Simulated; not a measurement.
Single-point calculation of C$_{2}$H$_{5}$LiMg

C$_{2}$H$_{5}$LiMg, computed with RHF-CCSD(T), frozen core/def2-TZVPP.

The geometry is a minimum found at another level. The geometry comes from this level: PBE0-D4/def2-TZVP.

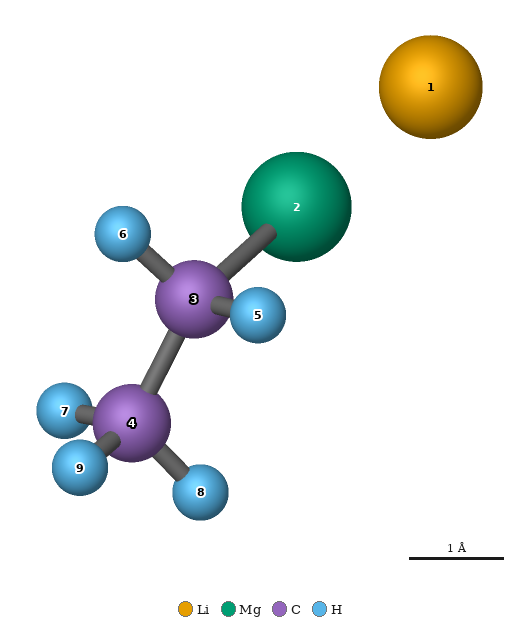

The input geometry (ball-and-stick view, seen at a tilt; atoms are numbered from 1 in the order of the input). Sticks mark near contacts. Bond lengths as drawn: C–C 1.53 Å, C–H 1.10 Å and C–Mg 2.13 Å.

## The input
```yaml
crystal:
  periodic: [false, false, false]
  atoms:
    - {symbol: Li, position_ang: [1.549088, -2.659199, -3.437471]}
    - {symbol: Mg, position_ang: [0.941390, -0.852161, -1.383273]}
    - {symbol: C, position_ang: [0.458761, 0.509477, 0.180014]}
    - {symbol: C, position_ang: [-0.900759, 0.300325, 0.847942]}
    - {symbol: H, position_ang: [1.253943, 0.457527, 0.937088]}
    - {symbol: H, position_ang: [0.518366, 1.529895, -0.224183]}
    - {symbol: H, position_ang: [-1.725782, 0.384248, 0.131765]}
    - {symbol: H, position_ang: [-0.985502, -0.693932, 1.300570]}
    - {symbol: H, position_ang: [-1.109496, 1.023830, 1.647546]}
basis:
  gaussian: {orbitals: def2-TZVPP}
correlation: {method: ccsd_t}
```

Machine: 2 threads of Arm Neoverse V1, 23 GiB of memory available, shared host.

Run as:
```bash
dft run in.yaml --threads 2 --pin off --events-out ev --progress --plain --max-ram 4352MiB
```

## The program's output
```
Functional definition: HF
  name "HF"
  cite "Fock, Z. Phys. 61, 126 (1930) doi:10.1007/BF01340294"
  parent pbe
  exchange = exact_x
  correlation = 0
1182 factors; integrals over basis functions are off by at most 9.9e-4 eV
mean field evaluation 1: about -7770.0482 eV, gradient 3.7e1 eV
mean field evaluation 2: about -7770.0500 eV, gradient 3.7e1 eV
mean field evaluation 4: about -7774.2493 eV, gradient 3.4e0 eV
mean field evaluation 8: about -7774.3291 eV, gradient 4.9e-4 eV
mean field evaluation 16: about -7774.3282 eV, gradient 2.2e-1 eV
mean field evaluation 32: about -7764.5598 eV, gradient 4.1e0 eV
mean field -7774.32910555 eV, -285.7013249996 hartree, gradient 5.6e-6 eV, S^2 0.000000; 2 other end points of the search recorded, 0 dependent functions left out
3 core orbitals not correlated: weight in the atoms' cores, before any rotation towards them, 1.000 or more for the frozen orbitals, at most 0.000 for the correlated occupied ones
reference -7774.32910555 eV, -285.7013249996 hartree; 13, 13 occupied and 167, 167 virtual orbitals, 1182 factors
second order -16.24749173 eV of doubles, -0.00000000 eV of singles
cycle   1  -17.02186520 eV  change   -7.7e-1 eV  update   8.7e-2
cycle   2  -17.42859521 eV  change   -4.1e-1 eV  update   3.3e-2
cycle   3  -17.47625430 eV  change   -4.8e-2 eV  update   1.4e-2
cycle   4  -17.46822307 eV  change    8.0e-3 eV  update   5.3e-3
cycle   5  -17.46413031 eV  change    4.1e-3 eV  update   2.5e-3
cycle   6  -17.46466922 eV  change   -5.4e-4 eV  update   8.4e-4
cycle   7  -17.46491628 eV  change   -2.5e-4 eV  update   3.3e-4
cycle   8  -17.46484461 eV  change    7.2e-5 eV  update   1.5e-4
cycle   9  -17.46484842 eV  change   -3.8e-6 eV  update   6.5e-5
cycle  10  -17.46485884 eV  change   -1.0e-5 eV  update   2.4e-5
```

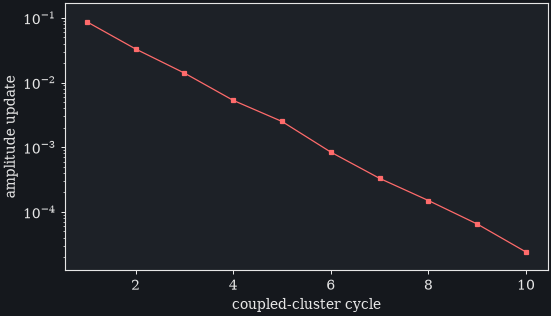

Convergence of the coupled-cluster equations: amplitude update against the coupled-cluster cycle. The residual falls at every step.

```
perturbative correction -0.50275027 eV, -0.0184757317 hartree
Total energy: -7792.29671466 eV, -286.3616224554 hartree
```

## Summary

```tsv
quantity	value
outcome	converged
total energy	−7792.2967 eV
mean-field energy	−7774.3291 eV
CCSD correlation	−17.4649 eV
(T) correction	−0.5028 eV
T1 diagnostic	0.009
SCF solution under orbital rotations	stable
wall time	67 s (CPU time 2.2 min)
peak memory	2.1 GiB
```
